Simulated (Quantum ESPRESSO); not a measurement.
# Bands by layer and vacuum level of bilayer T-HfS2, part 2 of 5

Wanted: the bands by layer, the work function or ionisation potential, and valence spectra of bilayer T-HfS2.

Quantum ESPRESSO 7.5; DFT, PBEsol, plane waves, ultrasoft GBRV pseudopotentials, scalar-relativistic (the session's first sound run).

So far, gap on the k-mesh (eV): step 2 (relaxing the atoms) 1.24.

### Step 3. Self-consistent run

The self-consistent run comes first.

File scf.in:

```
&control
  calculation = 'scf'
  prefix = 'pes'
  outdir = './tmp'
  pseudo_dir = './pp'
  tprnfor = .true.
/
&system
  ibrav = 0
  nat = 6
  ntyp = 2
  ecutwfc = 40.0
  ecutrho = 200.0
  occupations = 'smearing'
  nbnd = 33
  smearing = 'fd'
  degauss = 0.00147
/
&electrons
  conv_thr = 3.6e-08
  mixing_beta = 0.3
  electron_maxstep = 120
  mixing_mode = 'local-TF'
/
ATOMIC_SPECIES
S 32.0600 s_pbesol_v1.4.uspp.F.UPF
Hf 178.4900 hf_pbesol_v1.uspp.F.UPF
CELL_PARAMETERS angstrom
 3.639663910 0.000000000 0.000000000
 -1.819831950 3.152039930 0.000000000
 0.000000000 0.000000000 23.914368010
ATOMIC_POSITIONS crystal
S 0.333333330 0.666666670 0.676103080
Hf 0.000000000 0.000000000 0.616802370
S 0.666666670 0.333333330 0.557486840
S 0.333333330 0.666666670 0.442513160
Hf 0.000000000 0.000000000 0.383197630
S 0.666666670 0.333333330 0.323896920
K_POINTS automatic
12 12 1 0 0 0
```

The run is started by

```console
$ OMP_NUM_THREADS=1 mpirun -n 4 pw.x -nk 4 -in scf.in > scf.out
```

Log:

```text
[banner, memory and clock lines left out]
Program PWSCF v.7.5 starts

          URL

     Message from routine setup:
     using ibrav=0 with symmetry is DISCOURAGED, use correct ibrav instead

     G-vector sticks info

     bravais-lattice index     =            0
     lattice parameter (alat)  =       6.8780  a.u.
     unit-cell volume          =    1851.4351 (a.u.)^3
     number of atoms/cell      =            6
     number of atomic types    =            2
     number of electrons       =        48.00
     number of Kohn-Sham states=           33
     kinetic-energy cutoff     =      40.0000  Ry
     charge density cutoff     =     200.0000  Ry
     scf convergence threshold =      3.6E-08
     mixing beta               =       0.3000
     number of iterations used =            8  local-TF  mixing
     Exchange-correlation= SLA  PW   PSX  PSC
                           (   1   4  10   8   0   0   0)

     celldm(1)=   6.877968  celldm(2)=   0.000000  celldm(3)=   0.000000
     celldm(4)=   0.000000  celldm(5)=   0.000000  celldm(6)=   0.000000

     crystal axes: (cart. coord. in units of alat)
               a(1) = (   1.000000   0.000000   0.000000 )
               a(2) = (  -0.500000   0.866025   0.000000 )
               a(3) = (   0.000000   0.000000   6.570488 )

     reciprocal axes: (cart. coord. in units 2 pi/alat)
               b(1) = (  1.000000  0.577351 -0.000000 )
               b(2) = (  0.000000  1.154701  0.000000 )
               b(3) = (  0.000000 -0.000000  0.152196 )

     PseudoPot. # 1 for S  read from file:
     ./pp/s_pbesol_v1.4.uspp.F.UPF
     Pseudo is Ultrasoft + core correction, Zval =  6.0
     Generated by new atomic code, or converted to UPF format
     Using radial grid of  907 points,  6 beta functions with:
                l(1) =   0
                l(2) =   0
                l(3) =   1
                l(4) =   1
                l(5) =   2
                l(6) =   2
     Q(r) pseudized with  8 coefficients,  rinner =    1.300   1.300   1.300
                                                       1.300   1.300

     PseudoPot. # 2 for Hf read from file:
     ./pp/hf_pbesol_v1.uspp.F.UPF
     Pseudo is Ultrasoft + core correction, Zval = 12.0
     Generated by new atomic code, or converted to UPF format
     Using radial grid of  921 points,  8 beta functions with:
                l(1) =   0
                l(2) =   0
                l(3) =   0
                l(4) =   1
                l(5) =   1
                l(6) =   2
                l(7) =   2
                l(8) =   3
     Q(r) pseudized with  6 coefficients,  rinner =    1.200   1.200   1.200
                                                       1.200   1.200   1.200
                                                       1.200

     atomic species   valence    mass     pseudopotential
     S                 6.00    32.06000     S ( 1.00)
     Hf               12.00   178.49000     Hf( 1.00)

     12 Sym. Ops., with inversion, found

   Cartesian axes

     site n.     atom                  positions (alat units)
         1        S      tau(   1) = (  -0.0000000   0.5773500   4.4423272  )
         2        Hf     tau(   2) = (   0.0000000   0.0000000   4.0526926  )
         3        S      tau(   3) = (   0.5000000   0.2886750   3.6629606  )
         4        S      tau(   4) = (  -0.0000000   0.5773500   2.9075274  )
         5        Hf     tau(   5) = (   0.0000000   0.0000000   2.5177954  )
         6        S      tau(   6) = (   0.5000000   0.2886750   2.1281608  )

     number of k points=    19  Fermi-Dirac smearing, width (Ry)=  0.0015
                       cart. coord. in units 2pi/alat
        k(    1) = (   0.0000000   0.0000000   0.0000000), wk =   0.0138889
        k(    2) = (   0.0000000   0.0962251   0.0000000), wk =   0.0833333
        k(    3) = (   0.0000000   0.1924502   0.0000000), wk =   0.0833333
        k(    4) = (   0.0000000   0.2886753   0.0000000), wk =   0.0833333
        k(    5) = (   0.0000000   0.3849004   0.0000000), wk =   0.0833333
        k(    6) = (   0.0000000   0.4811254   0.0000000), wk =   0.0833333
        k(    7) = (   0.0000000  -0.5773505   0.0000000), wk =   0.0416667
        k(    8) = (   0.0833333   0.1443376   0.0000000), wk =   0.0833333
        k(    9) = (   0.0833333   0.2405627   0.0000000), wk =   0.1666667
        k(   10) = (   0.0833333   0.3367878   0.0000000), wk =   0.1666667
        k(   11) = (   0.0833333   0.4330129   0.0000000), wk =   0.1666667
        k(   12) = (   0.0833333   0.5292380   0.0000000), wk =   0.1666667
        k(   13) = (   0.1666667   0.2886753   0.0000000), wk =   0.0833333
        k(   14) = (   0.1666667   0.3849004   0.0000000), wk =   0.1666667
        k(   15) = (   0.1666667   0.4811254   0.0000000), wk =   0.1666667
        k(   16) = (   0.1666667   0.5773505   0.0000000), wk =   0.0833333
        k(   17) = (   0.2500000   0.4330129   0.0000000), wk =   0.0833333
        k(   18) = (   0.2500000   0.5292380   0.0000000), wk =   0.1666667
        k(   19) = (   0.3333333   0.5773505   0.0000000), wk =   0.0277778

     Dense  grid:    88511 G-vectors     FFT dimensions: (  32,  32, 216)

     Smooth grid:    63151 G-vectors     FFT dimensions: (  27,  27, 192)

     Check: negative core charge=   -0.000017

     Initial potential from superposition of free atoms

     starting charge      43.9999, renormalised to      48.0000

     negative rho (up, down):  2.290E-01 0.000E+00
     Starting wfcs are   42 randomized atomic wfcs

     per-process dynamical memory:    87.5 Mb

     Self-consistent Calculation

     iteration #  1     ecut=    40.00 Ry     beta= 0.30
     Davidson diagonalization with overlap
     ethr =  1.00E-02,  avg # of iterations =  4.5

     negative rho (up, down):  2.149E-01 0.000E+00

     total energy              =    -414.48663927 Ry
     estimated scf accuracy    <       2.14650041 Ry

     iteration #  2     ecut=    40.00 Ry     beta= 0.30
     Davidson diagonalization with overlap
     ethr =  4.47E-03,  avg # of iterations =  1.0

     negative rho (up, down):  1.646E-01 0.000E+00

     total energy              =    -413.33399615 Ry
     estimated scf accuracy    <       1.52315451 Ry

     iteration #  3     ecut=    40.00 Ry     beta= 0.30
     Davidson diagonalization with overlap
     ethr =  3.17E-03,  avg # of iterations =  2.9

     negative rho (up, down):  1.733E-01 0.000E+00

     total energy              =    -413.85035979 Ry
     estimated scf accuracy    <       0.27207163 Ry

     iteration #  4     ecut=    40.00 Ry     beta= 0.30
[...]
estimated scf accuracy    <       0.00022039 Ry

     iteration #  9     ecut=    40.00 Ry     beta= 0.30
     Davidson diagonalization with overlap
     ethr =  4.59E-07,  avg # of iterations =  3.9

     negative rho (up, down):  2.243E-01 0.000E+00

     total energy              =    -413.81325521 Ry
     estimated scf accuracy    <       0.00018435 Ry

     iteration # 10     ecut=    40.00 Ry     beta= 0.30
     Davidson diagonalization with overlap
     ethr =  3.84E-07,  avg # of iterations =  3.2

     negative rho (up, down):  2.240E-01 0.000E+00

     total energy              =    -413.81328370 Ry
     estimated scf accuracy    <       0.00002254 Ry

     iteration # 11     ecut=    40.00 Ry     beta= 0.30
     Davidson diagonalization with overlap
     ethr =  4.70E-08,  avg # of iterations =  5.2

     negative rho (up, down):  2.240E-01 0.000E+00

     total energy              =    -413.81336191 Ry
     estimated scf accuracy    <       0.00025552 Ry

     iteration # 12     ecut=    40.00 Ry     beta= 0.30
     Davidson diagonalization with overlap
     ethr =  4.70E-08,  avg # of iterations =  1.2

     negative rho (up, down):  2.237E-01 0.000E+00

     total energy              =    -413.81324777 Ry
     estimated scf accuracy    <       0.00024577 Ry

     iteration # 13     ecut=    40.00 Ry     beta= 0.30
     Davidson diagonalization with overlap
     ethr =  4.70E-08,  avg # of iterations =  3.8

     negative rho (up, down):  2.236E-01 0.000E+00

     total energy              =    -413.81328078 Ry
     estimated scf accuracy    <       0.00000948 Ry

     iteration # 14     ecut=    40.00 Ry     beta= 0.30
     Davidson diagonalization with overlap
     ethr =  1.98E-08,  avg # of iterations =  1.0

     negative rho (up, down):  2.234E-01 0.000E+00

     total energy              =    -413.81328161 Ry
     estimated scf accuracy    <       0.00001063 Ry

     iteration # 15     ecut=    40.00 Ry     beta= 0.30
     Davidson diagonalization with overlap
     ethr =  1.98E-08,  avg # of iterations =  1.0

     negative rho (up, down):  2.235E-01 0.000E+00

     total energy              =    -413.81327709 Ry
     estimated scf accuracy    <       0.00001122 Ry

     iteration # 16     ecut=    40.00 Ry     beta= 0.30
     Davidson diagonalization with overlap
     ethr =  1.98E-08,  avg # of iterations =  2.2

     negative rho (up, down):  2.235E-01 0.000E+00

     total energy              =    -413.81327771 Ry
     estimated scf accuracy    <       0.00000120 Ry

     iteration # 17     ecut=    40.00 Ry     beta= 0.30
     Davidson diagonalization with overlap
     ethr =  2.51E-09,  avg # of iterations =  3.9

     negative rho (up, down):  2.235E-01 0.000E+00

     total energy              =    -413.81327798 Ry
     estimated scf accuracy    <       0.00000007 Ry

     iteration # 18     ecut=    40.00 Ry     beta= 0.30
     Davidson diagonalization with overlap
     ethr =  1.55E-10,  avg # of iterations =  4.5

     negative rho (up, down):  2.234E-01 0.000E+00

     End of self-consistent calculation

          k = 0.0000 0.0000 0.0000 (  7783 PWs)   bands (ev):

   -61.6407 -61.6407 -30.3242 -30.3240 -30.2089 -30.2088 -30.2088 -30.2088
   -12.8192 -12.6180 -11.3685 -11.0637  -4.3222  -3.5481  -2.5749  -2.5749
    -2.5385  -2.5385  -1.1287   0.0018   0.0813   0.0813   0.1958   0.1958
     2.1753   2.1754   2.2152   2.2152   3.0037   3.1106   5.2854   5.5962
     5.8843

          k = 0.0000 0.0962 0.0000 (  7820 PWs)   bands (ev):

   -61.6403 -61.6403 -30.3216 -30.3215 -30.2223 -30.2223 -30.2119 -30.2119
   -12.7372 -12.5364 -11.3697 -11.0781  -4.2357  -3.4891  -2.7610  -2.6594
    -2.5342  -2.4903  -0.8873  -0.4619  -0.3119  -0.1330   0.0018   0.0994
     2.2028   2.2588   2.4324   2.4755   3.1476   3.3240   5.3102   5.4383
     5.6425

          k = 0.0000 0.1925 0.0000 (  7868 PWs)   bands (ev):

   -61.6391 -61.6391 -30.3147 -30.3146 -30.2587 -30.2586 -30.2201 -30.2201
   -12.5057 -12.3076 -11.3714 -11.1168  -4.0087  -3.3685  -3.0993  -2.8004
    -2.4333  -2.3694  -1.4501  -1.3316  -0.5308  -0.4740  -0.3757   0.1117
     2.0634   2.1210   2.9749   2.9943   3.4799   3.7366   5.1398   5.2096
     5.8250

          k = 0.0000 0.2887 0.0000 (  7872 PWs)   bands (ev):

   -61.6375 -61.6375 -30.3099 -30.3099 -30.3027 -30.3027 -30.2312 -30.2311
   -12.1723 -11.9834 -11.3646 -11.1628  -3.8294  -3.3326  -3.3051  -2.9181
    -2.3773  -2.3350  -2.2429  -1.9926  -0.8566  -0.6888  -0.4751  -0.0783
     1.8251   1.8660   3.4733   3.5234   3.8179   4.0428   5.2365   5.5564
     5.7831

          k = 0.0000 0.3849 0.0000 (  7928 PWs)   bands (ev):

[...]
6.1923

          k = 0.0000 0.4811 0.0000 (  7944 PWs)   bands (ev):

[...]
6.4544

          k = 0.0000-0.5774 0.0000 (  7946 PWs)   bands (ev):

[...]
6.4563

          k = 0.0833 0.1443 0.0000 (  7841 PWs)   bands (ev):

[...]
5.6553

          k = 0.0833 0.2406 0.0000 (  7882 PWs)   bands (ev):

[...]
5.6035

          k = 0.0833 0.3368 0.0000 (  7914 PWs)   bands (ev):

[...]
5.8377

          k = 0.0833 0.4330 0.0000 (  7934 PWs)   bands (ev):

[...]
6.4913

          k = 0.0833 0.5292 0.0000 (  7925 PWs)   bands (ev):

[...]
6.5184

          k = 0.1667 0.2887 0.0000 (  7907 PWs)   bands (ev):

[...]
5.6952

          k = 0.1667 0.3849 0.0000 (  7931 PWs)   bands (ev):

[...]
6.3472

          k = 0.1667 0.4811 0.0000 (  7936 PWs)   bands (ev):

[...]
6.8076

          k = 0.1667 0.5774 0.0000 (  7919 PWs)   bands (ev):

[...]
6.6455

          k = 0.2500 0.4330 0.0000 (  7933 PWs)   bands (ev):

[...]
6.8615

          k = 0.2500 0.5292 0.0000 (  7938 PWs)   bands (ev):

   -61.6338 -61.6338 -30.3683 -30.3683 -30.3118 -30.3118 -30.2823 -30.2821
   -11.3432 -11.2785 -11.1747 -11.1466  -4.0043  -3.9796  -3.4354  -3.2299
    -2.8913  -2.8413  -1.9906  -1.8785  -1.8375  -1.5536  -1.2703  -1.2188
     2.7137   2.7524   3.5843   3.7585   4.0606   4.0768   5.7689   5.8907
     6.5652

          k = 0.3333 0.5774 0.0000 (  7875 PWs)   bands (ev):

   -61.6336 -61.6336 -30.3439 -30.3439 -30.3438 -30.3438 -30.2810 -30.2808
   -11.2405 -11.2405 -11.1776 -11.1776  -3.7824  -3.5222  -3.4867  -3.4867
    -3.2584  -3.2584  -1.8036  -1.7667  -1.7667  -1.5030  -1.5030  -1.3830
     2.7907   2.9447   3.7248   3.7248   3.9288   3.9288   6.0495   6.0496
     6.4209

     the Fermi energy is     0.6020 ev

!    total energy              =    -413.81327799 Ry
     estimated scf accuracy    <       0.00000002 Ry
     smearing contrib. (-TS)   =      -0.00000000 Ry
     internal energy E=F+TS    =    -413.81327799 Ry

     The total energy is F=E-TS. E is the sum of the following terms:
     one-electron contribution =   -1776.09201918 Ry
     hartree contribution      =     891.51643689 Ry
     xc contribution           =    -184.04599599 Ry
     ewald contribution        =     654.80830029 Ry

     convergence has been achieved in  18 iterations

     negative rho (up, down):  2.234E-01 0.000E+00

     Forces acting on atoms (cartesian axes, Ry/au):

     atom    1 type  1   force =     0.00000000    0.00000000    0.00259675
     atom    2 type  2   force =     0.00000000   -0.00000000    0.00260830
     atom    3 type  1   force =     0.00000000   -0.00000000    0.00060766
     atom    4 type  1   force =     0.00000000    0.00000000   -0.00060766
     atom    5 type  2   force =     0.00000000    0.00000000   -0.00260830
     atom    6 type  1   force =     0.00000000   -0.00000000   -0.00259675

     Total force =     0.005276     Total SCF correction =     0.000067

     XML data file, charge density, pseudopotentials, collected wavefunctions

                                        0.00s GPU  (     425 calls)
```

Run time: 75 s. Hardware: 4 MPI ranks of Arm Neoverse V1, shared host; 5 min of CPU time.

This step gave:

| Item | Value |
| --- | --- |
| free energy | -5630.2165 eV |
| Fermi energy | 0.6020 eV |
| gap on the k-mesh | 1.250 eV |

### Step 4. Planar potential and vacuum level

pp.x writes the bare plus Hartree potential and average.x takes its planar mean, whose flat part in the vacuum is the vacuum level.

File pp.in:

```
&inputpp
  prefix = 'pes'
  outdir = './tmp'
  filplot = 'v.dat'
  plot_num = 11
/
```

File average.in:

```
1
v.dat
1.0
400
3
3.779
```

The run is started by

```console
$ OMP_NUM_THREADS=1 pp.x -in pp.in > pp.out
$ OMP_NUM_THREADS=1 average.x < average.in > average.out
```

Log:

```text
[banner, memory and clock lines left out]
Program POST-PROC v.7.5 starts

          URL

     ./tmp/pes.save/

     IMPORTANT: XC functional enforced from input :
     Exchange-correlation= PBESOL
                           (   1   4  10   8   0   0   0)
     Any further DFT definition will be discarded
     Please, verify this is what you really want

     G-vector sticks info

     Check: negative core charge=   -0.000017

     negative rho (up, down):  2.234E-01 0.000E+00

     Calling punch_plot, plot_num =  11
     Writing data to file  v.dat
     Message from routine chdens:
     namelist plot not found or invalid, exiting
```

The job ended after 2.8 s (1 MPI rank).

Numbers from this step:

```yaml
ionisation_potential_upper_face: 6.410 eV
upper_vacuum_level_less_the_lowest_empty_level_kohn_sham_affinity: 5.16 eV
ionisation_potential_lower_face: 6.410 eV
```

The planar mean, electrostatic potential oscillates, so the rows of the table below give means over windows of 1 Å about each position, cut where the curve ends. Its maxima inside the range that stand out by 2 % of the span (Å: eV): 9.1: -4.59, 12.0: 5.41, 14.8: -4.59. Its minima: 7.8: -9.42, 10.5: -9.47, 13.4: -9.47, 16.1: -9.42.

From the valence-band maximum. The planar mean, electrostatic potential by z; means over each step:

```
z (Å)  planar mean, electrostatic potential (eV)
    0                                       6.41
    1                                       6.41
    2                                       6.41
    3                                       6.41
    4                                       6.41
    5                                       6.40
    6                                       6.17
    7                                       1.39
    8                                      -7.65
    9                                      -4.94
   10                                      -6.61
   11                                      -3.10
   12                                       4.88
   13                                      -4.22
   14                                      -6.24
   15                                      -4.96
   16                                      -7.69
   17                                       2.38
   18                                       6.23
   19                                       6.40
   20                                       6.41
   21                                       6.41
   22                                       6.41
   23                                       6.41
```

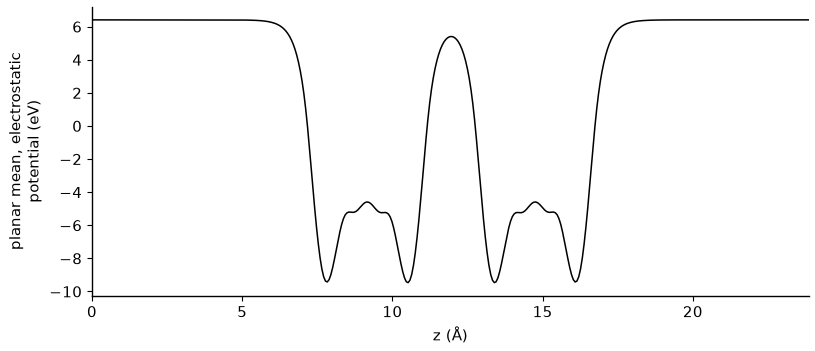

Planar mean, electrostatic potential against z.

(Part 2 of 5 ends here.)

[Logs are printed without paths, hosts, clocks, repeated set-up lines and the standing remarks that a program may print on its own settings, such as how far it seeks lower states.]

[Hosts, paths, dates, database ids (printed as entryN), source tags and the programs' standing remarks are cut or masked in the printed files.]

[Maps of the electrostatic potential energy from the unnamed code leave out the sawtooth potential of an applied field or a dipole correction, so their vacuum need not be flat; work functions include it.]
